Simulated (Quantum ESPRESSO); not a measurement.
# Magnetic state of LaCo2P2 from several starts

Does LaCo2P2 prefer parallel or opposed moments?

Program: Quantum ESPRESSO 7.5. Level of theory: PBEsol; plane waves with GBRV 1.5 PBEsol potentials, no spin-orbit coupling. Results are calculated unless marked as measured.

**What experiment says.**

“Co-existence of short- and long-range magnetic order in LaCo2P2” (2021, arxiv:2107.02560) quotes from earlier work for LaCo2P2, tetragonal ThCr2Si2-type (polycrystalline, earlier study): moment (ordered moment per Co, perpendicular to [001]) 0.44 ± 0.03 μB [Literature value from an earlier neutron study; in-plane direction not resolved by powder …].

Report form: the programs' logs are mostly left out.

## (1) Set-up

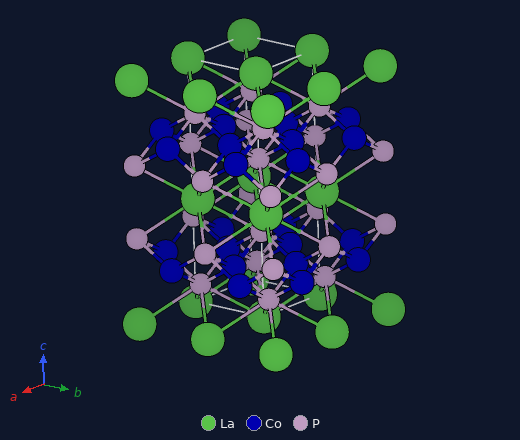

Start, viewed from a free direction; lanthanum green, cobalt blue, phosphorus pink. 2×2×1 cells are drawn. This picture shows the conventional cell, with its axes. Some periodic images of atoms are drawn too.

The cell comes from Materials Project 2023-11-01, a database of computed structures, and need not be the stable phase.

## (2) Run 1 (ferro ++)

The signs are those of the starting moments on the seeded atoms, the atoms that are given a moment.

pw.in reads:

```
&CONTROL
  calculation = 'scf'
  prefix = 'pwscf'
  outdir = './tmp'
  pseudo_dir = './pseudo'
  disk_io = 'nowf'
/
&SYSTEM
  ibrav = 0
  celldm(1) = 8
  nat = 5
  ntyp = 3
  ecutwfc = 40
  ecutrho = 280
  nbnd = 39
  occupations = 'smearing'
  smearing = 'fd'
  degauss = 0.00734986
  nspin = 2
  starting_magnetization(1) = 0
  starting_magnetization(2) = 0.1176
  starting_magnetization(3) = 0
/
&ELECTRONS
  conv_thr = 1d-08
  electron_maxstep = 150
  mixing_beta = 0.3
/
ATOMIC_SPECIES
La    138.9055 la_pbesol_v1.uspp.F.UPF
Co     58.9332 co_pbesol_v1.2.uspp.F.UPF
P      30.9738 p_pbesol_v1.5.uspp.F.UPF
CELL_PARAMETERS alat
  -0.4488546757941    0.4488546757941    1.3008520395518
   0.4488546757941   -0.4488546757941    1.3008520395518
   0.4488546757941    0.4488546757941   -1.3008520395518
ATOMIC_POSITIONS crystal
La      0.0000000000    0.0000000000    0.0000000000
Co      0.7500000000    0.2500000000    0.5000000000
Co      0.2500000000    0.7500000000    0.5000000000
P       0.3503490900    0.3503490900    0.0000000000
P       0.6496509100    0.6496509100    0.0000000000
K_POINTS automatic
14 14 14 0 0 0
```

The run is started by

```bash
$ OMP_NUM_THREADS=1 mpirun -n 4 pw.x -nk 4 -in pw.in > pw.out
```

Wall time 25 min (4 MPI ranks of Intel Xeon at 2.50GHz (Skylake/Cascade Lake), shared host); peak memory 1.6 GiB.

Spin moment in the atom's sphere by atom:

```csv
atom,spin moment in the atom's sphere (μB)
La1,0.011
Co2,0.463
Co3,0.463
P4,0.004
P5,0.004
```

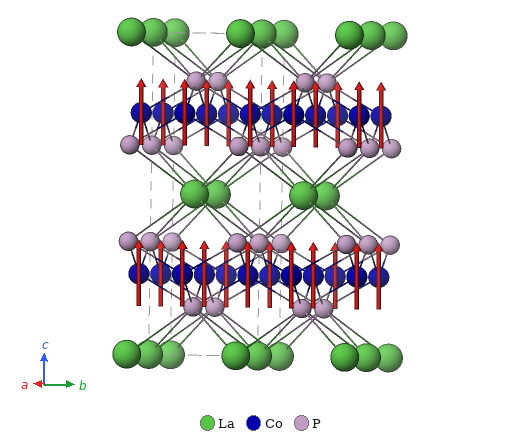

Spin moment in the atom's sphere as arrows, the longest 0.463 μB. Up and down stand for the sign. Arrows give size and sign along the axis of quantisation, drawn up and down the page. 2×2×1 conventional cells are drawn. Some periodic images of atoms are drawn too.

Read from the output:

```
smearing term TS : 0.1259 eV
net moment       : 0.961 μB
integrated |m|   : 1.06 μB
final state      : ferromagnetic
```

## (3) Start 2: antiferro +−

Edit pw.in of step 2 so:

```diff
@@ -11,6 +11,6 @@
   nat = 5
-  ntyp = 3
+  ntyp = 4
   ecutwfc = 40
   ecutrho = 280
-  nbnd = 39
+  nbnd = 37
   occupations = 'smearing'
@@ -21,3 +21,4 @@
   starting_magnetization(2) = 0.1176
-  starting_magnetization(3) = 0
+  starting_magnetization(3) = -0.1176
+  starting_magnetization(4) = 0
 /
@@ -30,3 +31,4 @@
 La    138.9055 la_pbesol_v1.uspp.F.UPF
-Co     58.9332 co_pbesol_v1.2.uspp.F.UPF
+Co1    58.9332 co_pbesol_v1.2.uspp.F.UPF
+Co2    58.9332 co_pbesol_v1.2.uspp.F.UPF
 P      30.9738 p_pbesol_v1.5.uspp.F.UPF
@@ -38,4 +40,4 @@
 La      0.0000000000    0.0000000000    0.0000000000
-Co      0.7500000000    0.2500000000    0.5000000000
-Co      0.2500000000    0.7500000000    0.5000000000
+Co1     0.7500000000    0.2500000000    0.5000000000
+Co2     0.2500000000    0.7500000000    0.5000000000
 P       0.3503490900    0.3503490900    0.0000000000
```

It took 32 min on 4 MPI ranks; peak memory 1.6 GiB.

Spin moment in the atom's sphere by atom:

```csv
atom,spin moment in the atom's sphere (μB)
La1,0.0000
Co2,0.0001
Co3,0.0001
P4,0.0000
P5,0.0000
```

Numbers from this step:

```
smearing term TS : 0.1700 eV
net moment       : 0 μB
integrated |m|   : 0 μB
final state      : non-magnetic
```

## (4) The states side by side

An order is kept where moments of 0.15 μB or more survive with the typed signs; meshes match where a doubled cell samples the same k points as the first cell.

Orders:

```csv
start,final state,typed order kept,energy over the lowest (meV a seeded atom),largest site moment (μB),net moment (μB a cell of the first run),mesh matched,CPU time (s)
ferro ++,ferromagnetic,yes,0,0.4629,0.9613,yes,5970
antiferro +-,non-magnetic,no,8.602,0,0,yes,7734
```

## (5) Summary of results

| Property | Result |
| --- | --- |
| lowest state found | ferromagnetic (from ferro ++) |
| largest site moment | 0.463 μB |
| state without moments | 8.60 meV a seeded atom higher |

What this shows: At this level spin polarisation gains little. 1 start lost its moments. Only these 2 starts were compared; other wavevectors, canted and longer-period orders were not. A computed site moment is spin alone and hangs on the region that is counted: the program's spheres do not touch and miss the tail of the moment. Measured moments hold any orbital part as well, and belong to the order of the sample, which need not be the order of this run. Energies are free energies at an electronic temperature of 1160 K, which lowers moments and differences where the moments are itinerant.

Calculation against experiment:

| quantity | measured | in the sphere |
| --- | --- | --- |
| moment (Co) (μB) | 0.44 | 0.46 (+5.2 %) |

Measured values from arxiv:2107.02560 (2021).

**Verdict.** The moment is off by +5.2 %. No cell relaxation is part of this session.

[Logs and program files are shortened in this print: banners, set-up blocks, solver, clock and traceback lines can be left out without a mark of their own.]

[Logs are printed without paths, hosts, clocks, repeated set-up lines and the standing remarks that a program may print on its own settings, such as how far it seeks lower states.]

[Hosts, paths, dates, database ids (printed as entryN), source tags and the programs' standing remarks are cut or masked in the printed files.]

[Where a cell is said to come from a database of computed structures, the database is the Materials Project.]
